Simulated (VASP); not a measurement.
# Band structure of MgH₂

MgH₂, tetragonal, space group P4₂/mnm (No. 136), a = 4.400 Å and c = 2.976 Å. These bands were calculated in VASP with the PBEsol functional (5 × 5 × 7 k-points). Zero is the top of the valence band.

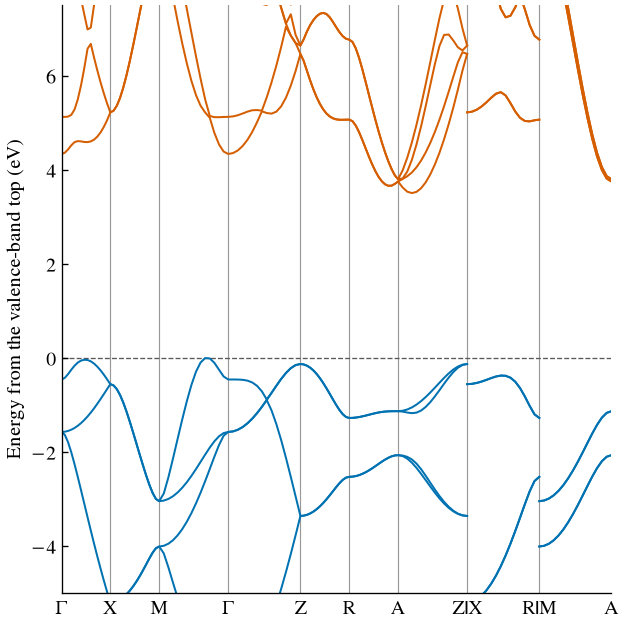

Along this path the valence-band top lies between Γ and M (about 33 % of the way from Γ) and the conduction-band bottom between A and Z (about 20 % of the way from A). That makes an indirect gap of 3.51 eV. Vertical transitions start at 4.52 eV, between A and Z (about 27 % of the way from A). Gaps from PBEsol tend to fall short of measured ones, often by a third or more.

| point | highest filled (eV) | lowest empty (eV) | difference (eV) |
| --- | --- | --- | --- |
| Γ | −0.46 | 4.34 | 4.80 |
| X | −0.55 | 5.23 | 5.78 |
| M | −3.04 | 9.25 | 12.29 |
| Z | −0.13 | 6.47 | 6.59 |
| R | −1.27 | 5.07 | 6.35 |
| A | −1.13 | 3.75 | 4.88 |

Some of these levels lie outside the frame of the plot.

Run time: 17 s on 4 MPI ranks of Intel Xeon Platinum 8259CL at 2.50GHz (Skylake/Cascade Lake), shared host (VASP, SCF and bands, PBEsol+D3(BJ), MgH2, 6 atoms, k-mesh 5×5×7, cutoff 400 eV).
